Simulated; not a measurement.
**GaAs (F-43m): how ε∞ follows the gap**

The empty bands of GaAs (F-43m) are shifted up rigidly by Δ, and ε∞ is computed for each shift.

It takes space group F-43m (No. 216, cubic). Conventional cell: a = 5.654 Å, b = 5.654 Å, c = 5.654 Å, α = 90.00°, β = 90.00°, γ = 90.00°. Around As on site c lie 4 Ga at 2.45 Å. Around Ga on site a lie 4 As at 2.45 Å.

Method: PBE, independent particles, k-mesh 8×8×8 with interpolation inside its cells, Gaussian parameter 0.1 eV.

Launch of the response step: `dft run input.yaml --threads 4 --pin off --max-ram 8192MiB --backend cpu --events-out ev --progress --plain --runs-dir out`. The series took 38 s in all, on 4 threads of Arm Neoverse V1, on a shared host.

```tsv
Δ (eV)	ε∞
0.00	?
0.40	12.644
0.80	11.495
1.20	10.585
1.60	9.837
2.00	9.209
```

With one effective transition at E₀ and fixed dipole strength, ε∞ − 1 = A/(E₀ + Δ), so 1/(ε∞ − 1) is linear in Δ.

Working, on the rows shown:

| x = Δ (eV) | y = 1/(ε∞ − 1) |
| --- | --- |
| 0.4 | 0.0858811 |
| 0.8 | 0.0952835 |
| 1.2 | 0.10433 |
| 1.6 | 0.113161 |
| 2 | 0.121818 |

Means: x̄ = 1.2, ȳ = 0.10409. Σ(x − x̄)(y − ȳ) = 0.0359, Σ(x − x̄)² = 1.6. Slope = 0.0359 / 1.6 = 0.02244; intercept = ȳ − slope · x̄ = 0.07717. Turned back into ε∞, the line misses the rows shown by at most 0.036.

Problem. Fill in the last column of the withheld row.

Solution. At x = 0 the line gives y = 0.07717, that is 13.958. The run gave 14.189, so the extrapolation is off by 0.23, 5 % of the range in the table.

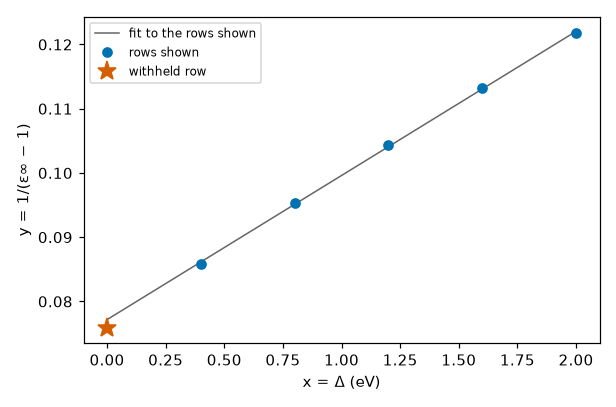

Refitted with all rows, the slope is 0.02292 and the intercept 0.076463. These give E₀ = intercept/slope = 3.3 eV, far above the least direct gap of 0.51 eV: most of the screening comes from transitions well over the edge. Over the first step ε∞ falls by 27 % per eV. The measured direct gap is 1.418 eV (arxiv:0805.2212 (2008)), against 0.51 eV for the same gap here, so it asks for Δ = 0.90 eV, where the line gives ε∞ = 11.29. Excitons are left out and so are local fields; PBE gaps are as a rule too small. Spin-orbit coupling is left out.

[Logs are printed without paths, hosts, clocks, repeated set-up lines and the standing remarks that a program may print on its own settings, such as how far it seeks lower states.]
